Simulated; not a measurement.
**CH$_{5}$FOSSi: geometry relaxation**

The run: geometry relaxation of CH$_{5}$FOSSi. Method and program: RKS PBE0-D4/def2-SVP.

The input holds or restrains some coordinates. Figures and captions count atoms from 1; the log counts them from 0 in places.

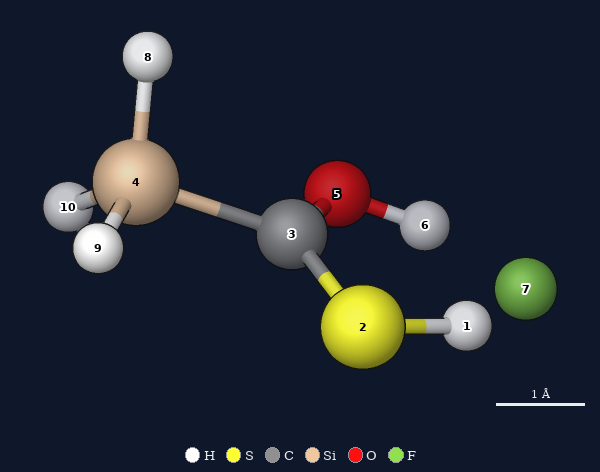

Fig. 1: The starting structure (ball-and-stick view, seen at a tilt; atoms are numbered from 1 in the order of the input).

**Input file**
```yaml
crystal:
  periodic: [false, false, false]
  atoms:
    - {symbol: H, position_ang: [1.461200, 1.258200, -1.345200]}
    - {symbol: S, position_ang: [1.682900, 0.043300, -0.551400]}
    - {symbol: C, position_ang: [0.072100, 0.028100, -0.053900]}
    - {symbol: Si, position_ang: [-0.581900, -1.335200, 1.133500]}
    - {symbol: O, position_ang: [-0.772600, 0.903600, -0.420100]}
    - {symbol: H, position_ang: [-0.348300, 1.644300, -1.074100]}
    - {symbol: F, position_ang: [0.651000, 2.264400, -1.814700]}
    - {symbol: H, position_ang: [-0.918500, -0.627600, 2.365300]}
    - {symbol: H, position_ang: [0.507800, -2.290300, 1.297000]}
    - {symbol: H, position_ang: [-1.753800, -1.888900, 0.463700]}
basis:
  gaussian: {orbitals: def2-SVP}
hamiltonian: {xc: pbe0, dispersion: d4}
relax: {f_tol: 0.04, max_steps: 150, escape_saddle: false, constraints: [{distance: [4, 5]}, {distance: [0, 6]}, {distance: [0, 1]}, {distance: [5, 6]}]}
```

Run on 4 threads of Arm Neoverse V1, 23 GiB of memory available, shared host.

Run as:
```bash
dft run in.yaml --threads 4 --pin off --events-out ev --progress --plain --max-ram 9574MiB
```

**The program's output**
```
Functional definition: PBE0
  name "PBE0"
  cite "Adamo & Barone, J. Chem. Phys. 110, 6158 (1999) doi:10.1063/1.478522"
  cite "Perdew, Burke & Ernzerhof, Phys. Rev. Lett. 77, 3865 (1996) doi:10.1103/PhysRevLett.77.3865"
  parent pbe
  parameter a = 0.25
  parameter kappa = 0.804
  parameter beta = 0.06672455060314922
  exchange = (1 - a)*pbe_x(kappa = kappa, mu = beta*pi^2/3) + a*exact_x
  correlation = pbe_c(beta = beta)
1074 factors; integrals over basis functions are off by at most 4.1e-4 eV
mean field evaluation 1: about -24567.2903 eV, gradient 4.6e1 eV
mean field evaluation 2: about -24556.9171 eV, gradient 8.7e1 eV
mean field evaluation 4: about -24570.9692 eV, gradient 5.1e0 eV
mean field evaluation 8: about -24571.0427 eV, gradient 1.4e-1 eV
mean field evaluation 16: about -24571.0428 eV, gradient 6.0e-6 eV
mean field -24571.04275333 eV, -902.9691663341 hartree, gradient 6.3e-6 eV, S^2 0.000000; 0 other end points of the search recorded, 0 dependent functions left out
the calculation of the forces begins
reference -24571.04277684 eV, -902.9691671980 hartree; 29, 29 occupied and 74, 74 virtual orbitals, 1074 factors
relax step   1: F+E_penalty+E_count = -24571.23145770 eV  Δ(F+E_penalty+E_count) = +0.000e0 eV  max|allowed force component| = 5.511e-1 eV/Å  Δτ_max = 0.0000 Å  (28 SCF iters, accepted)
  distance O 4 - H 5 held at 1.075352 Å   reaction = -1.3766e-1 eV/Å
  distance H 0 - F 6 held at 1.374515 Å   reaction = +9.0111e-1 eV/Å
  distance H 0 - S 1 held at 1.468077 Å   reaction = -7.1117e-1 eV/Å
  distance H 5 - F 6 held at 1.389825 Å   reaction = +1.0360e0 eV/Å
these checks for a lower state are left out or cut short: starts, cluster_reference, orbital_swaps, neighbouring_geometries, increment
1074 factors; integrals over basis functions are off by at most 4.4e-4 eV
mean field -24571.08633799 eV, -902.9707680405 hartree, gradient 1.9e-5 eV, S^2 0.000000; 0 other end points of the search recorded, 0 dependent functions left out
the calculation of the forces begins
reference -24571.08636158 eV, -902.9707689077 hartree; 29, 29 occupied and 74, 74 virtual orbitals, 1074 factors
relax step   2: F+E_penalty+E_count = -24571.27437038 eV  Δ(F+E_penalty+E_count) = -4.291e-2 eV  max|allowed force component| = 1.913e-1 eV/Å  Δτ_max = 0.0468 Å  (30 SCF iters, accepted)
  distance O 4 - H 5 held at 1.075352 Å   reaction = -9.8440e-2 eV/Å
  distance H 0 - F 6 held at 1.374515 Å   reaction = +9.6498e-1 eV/Å
  distance H 0 - S 1 held at 1.468077 Å   reaction = -6.6777e-1 eV/Å
  distance H 5 - F 6 held at 1.389825 Å   reaction = +1.0834e0 eV/Å
these checks for a lower state are left out or cut short: starts, cluster_reference, orbital_swaps, neighbouring_geometries, increment
1074 factors; integrals over basis functions are off by at most 4.6e-4 eV
mean field -24571.08976007 eV, -902.9708937997 hartree, gradient 2.0e-5 eV, S^2 0.000000; 0 other end points of the search recorded, 0 dependent functions left out
the calculation of the forces begins
reference -24571.08978366 eV, -902.9708946666 hartree; 29, 29 occupied and 74, 74 virtual orbitals, 1074 factors
relax step   3: F+E_penalty+E_count = -24571.27789989 eV  Δ(F+E_penalty+E_count) = -3.530e-3 eV  max|allowed force component| = 7.507e-2 eV/Å  Δτ_max = 0.0132 Å  (31 SCF iters, accepted)
  distance O 4 - H 5 held at 1.075352 Å   reaction = -4.4660e-2 eV/Å
  distance H 0 - F 6 held at 1.374515 Å   reaction = +9.8255e-1 eV/Å
  distance H 0 - S 1 held at 1.468077 Å   reaction = -6.4340e-1 eV/Å
  distance H 5 - F 6 held at 1.389825 Å   reaction = +1.1051e0 eV/Å
these checks for a lower state are left out or cut short: starts, cluster_reference, orbital_swaps, neighbouring_geometries, increment
1074 factors; integrals over basis functions are off by at most 4.6e-4 eV
mean field evaluation 32: about -24571.0605 eV, gradient 3.9e-1 eV
mean field -24571.08999500 eV, -902.9709024332 hartree, gradient 2.3e-5 eV, S^2 0.000000; 0 other end points of the search recorded, 0 dependent functions left out
the calculation of the forces begins
reference -24571.09001859 eV, -902.9709033002 hartree; 29, 29 occupied and 74, 74 virtual orbitals, 1074 factors
relax step   4: F+E_penalty+E_count = -24571.27815258 eV  Δ(F+E_penalty+E_count) = -2.527e-4 eV  max|allowed force component| = 2.141e-2 eV/Å  Δτ_max = 0.0041 Å  (25 SCF iters, accepted)
```

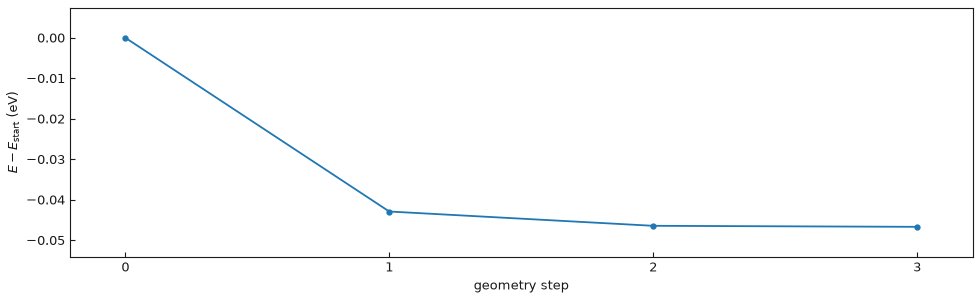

Fig. 2: Progress of the restrained relaxation, step by step (the first geometry is step 0 here and step 1 in the log).

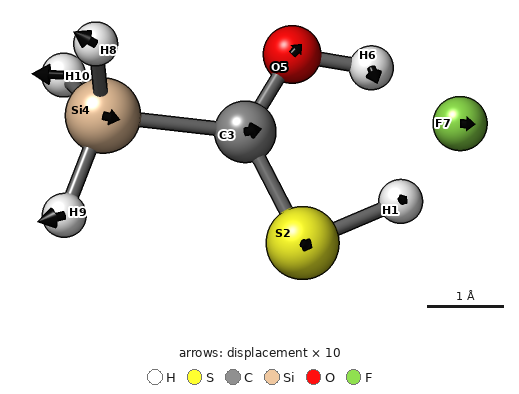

Fig. 3: The starting structure with the displacements as black arrows, magnified 10 times (ball-and-stick view, seen at a tilt). The two geometries are laid on each other by the best rigid fit. Over 3 geometry steps the energy falls by 0.047 eV. The largest force component left free by the constraints goes from 0.55 to 0.021 eV/Å. The atom that moves furthest after the best rigid fit is H10 (0.044 Å). By element the largest moves are H 0.044 Å, C 0.025 Å, Si 0.024 Å, F 0.021 Å, O 0.019 Å, S 0.017 Å. Distances before and after: Si4–H10 1.459 → 1.489 Å, S2–C3 1.686 → 1.691 Å. Among the angles that change: C3–O5–H6 112.8° → 110.2°, C3–Si4–H9 106.2° → 108.7°. (Atoms are counted from 1 in the order of the input.)

```
  distance O 4 - H 5 held at 1.075352 Å   reaction = -3.2861e-2 eV/Å
  distance H 0 - F 6 held at 1.374515 Å   reaction = +9.8859e-1 eV/Å
  distance H 0 - S 1 held at 1.468077 Å   reaction = -6.3664e-1 eV/Å
  distance H 5 - F 6 held at 1.389825 Å   reaction = +1.1081e0 eV/Å
1074 factors; integrals over basis functions are off by at most 4.6e-4 eV
mean field -24571.08999500 eV, -902.9709024332 hartree, gradient 2.3e-5 eV, S^2 0.000000; 1 other end points of the search recorded, 0 dependent functions left out
the calculation of the forces begins
reference -24571.09001859 eV, -902.9709033002 hartree; 29, 29 occupied and 74, 74 virtual orbitals, 1074 factors
Total energy: -24571.27817617 eV, -902.9778179637 hartree
Atom 0 at     1.456036     1.266806    -1.351861 Å, force    -0.672305     1.257714    -0.680884 eV/Å
Atom 1 at     1.688581     0.048149    -0.566974 Å, force     0.096270    -0.535587     0.331701 eV/Å
Atom 2 at     0.071529     0.045679    -0.071363 Å, force     0.015814     0.013498     0.020185 eV/Å
Atom 3 at    -0.571423    -1.319844     1.118167 Å, force    -0.004814    -0.013172     0.000947 eV/Å
Atom 4 at    -0.780692     0.920964    -0.423465 Å, force    -0.035401    -0.019037     0.011742 eV/Å
Atom 5 at    -0.322692     1.644220    -1.074249 Å, force     0.801846     0.525406    -0.615997 eV/Å
Atom 6 at     0.658131     2.280907    -1.825400 Å, force    -0.206303    -1.237064     0.940720 eV/Å
Atom 7 at    -0.937101    -0.641143     2.393078 Å, force     0.002520    -0.001785    -0.012215 eV/Å
Atom 8 at     0.509610    -2.320325     1.323439 Å, force    -0.006069     0.009219    -0.001339 eV/Å
Atom 9 at    -1.772078    -1.925513     0.478728 Å, force     0.008443     0.000809     0.005140 eV/Å
Dipole moment:    -0.133867    -0.698556     0.537585 e Å
```

**Trajectory as extended XYZ (Å, eV, eV/Å), 4 frames, from step=1 to step=4**
```
10
Properties=species:S:1:pos:R:3:forces:R:3 step=1 energy=-24571.23146
H     1.4612    1.2582   -1.3452   -0.7685   1.2074  -0.6180
S     1.6829    0.0433   -0.5514    0.3836  -0.6392   0.3302
C     0.0721    0.0281   -0.0539    0.0045   0.2632  -0.1912
Si   -0.5819   -1.3352    1.1335    0.3306   0.5511  -0.5022
O    -0.7726    0.9036   -0.4201   -0.4759   0.0083   0.1415
H    -0.3483    1.6443   -1.0741    1.0637   0.3066  -0.5333
F     0.6510    2.2644   -1.8147   -0.2097  -1.0989   0.8397
H    -0.9185   -0.6276    2.3653   -0.1773   0.1629   0.5316
H     0.5078   -2.2903    1.2970    0.3285  -0.4539   0.1575
H    -1.7538   -1.8889    0.4637   -0.4794  -0.3074  -0.1557
10
Properties=species:S:1:pos:R:3:forces:R:3 step=2 energy=-24571.27437
H     1.4538    1.2697   -1.3505   -0.6722   1.2570  -0.6865
S     1.6912    0.0527   -0.5645    0.1923  -0.5641   0.3330
C     0.0765    0.0448   -0.0692   -0.0040   0.0728  -0.0431
Si   -0.5717   -1.3218    1.1200    0.0483   0.0764  -0.0787
O    -0.7722    0.9195   -0.4295   -0.2318  -0.0299   0.0913
H    -0.3297    1.6510   -1.0817    0.9176   0.4370  -0.5866
F     0.6574    2.2827   -1.8289   -0.2137  -1.2099   0.9253
H    -0.9335   -0.6514    2.3911   -0.0315   0.0810   0.1122
H     0.4968   -2.3250    1.3265    0.1055  -0.0714   0.0046
H    -1.7687   -1.9220    0.4868   -0.1104  -0.0487  -0.0716
10
Properties=species:S:1:pos:R:3:forces:R:3 step=3 energy=-24571.27790
H     1.4543    1.2672   -1.3504   -0.6664   1.2571  -0.6878
S     1.6898    0.0491   -0.5656    0.1225  -0.5333   0.3395
C     0.0740    0.0463   -0.0682    0.0056   0.0017  -0.0201
Si   -0.5720   -1.3206    1.1187    0.0068  -0.0014   0.0033
O    -0.7782    0.9192   -0.4252   -0.0939  -0.0009   0.0381
H    -0.3250    1.6447   -1.0768    0.8329   0.5017  -0.6077
F     0.6573    2.2809   -1.8265   -0.2092  -1.2323   0.9390
H    -0.9356   -0.6408    2.3940    0.0006  -0.0105  -0.0137
H     0.5089   -2.3222    1.3219   -0.0141   0.0126   0.0008
H    -1.7737   -1.9238    0.4781    0.0151   0.0053   0.0086
10
Properties=species:S:1:pos:R:3:forces:R:3 step=4 energy=-24571.27815
H     1.4560    1.2668   -1.3519   -0.6723   1.2577  -0.6809
S     1.6886    0.0481   -0.5670    0.0963  -0.5356   0.3317
C     0.0715    0.0457   -0.0714    0.0158   0.0135   0.0202
Si   -0.5714   -1.3198    1.1182   -0.0048  -0.0132   0.0009
O    -0.7807    0.9210   -0.4235   -0.0354  -0.0190   0.0117
H    -0.3227    1.6442   -1.0742    0.8018   0.5254  -0.6160
F     0.6581    2.2809   -1.8254   -0.2063  -1.2371   0.9407
H    -0.9371   -0.6411    2.3931    0.0025  -0.0018  -0.0122
H     0.5096   -2.3203    1.3234   -0.0061   0.0092  -0.0013
H    -1.7721   -1.9255    0.4787    0.0084   0.0008   0.0051
```

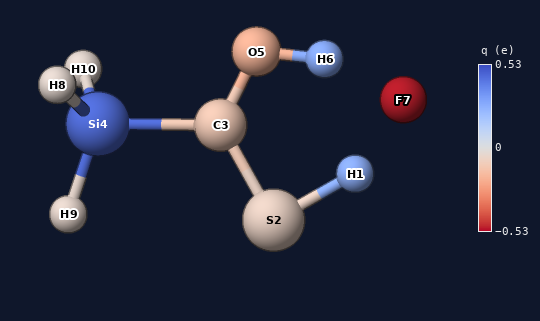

Fig. 4: Mulliken charges, as the colour of each atom (ball-and-stick view, seen at a tilt; atoms are numbered from 1 in the order of the input). By element: H −0.04 to +0.27, S −0.07, C −0.11, Si +0.44, O −0.18 and F −0.50 e.

**Results in brief**

```csv
quantity,value
outcome,converged under the restraints of the input
total energy,−24571.2782 eV
mean-field energy,−24571.0900 eV
dispersion energy,−0.1882 eV
SCF solution under orbital rotations,stable
"largest force (length of the vector) at the end, held atoms and coordinates included",1.580 eV/Å
dipole moment,4.28 D
wall time,8.5 s (CPU time 31 s)
peak memory,0.22 GiB
```
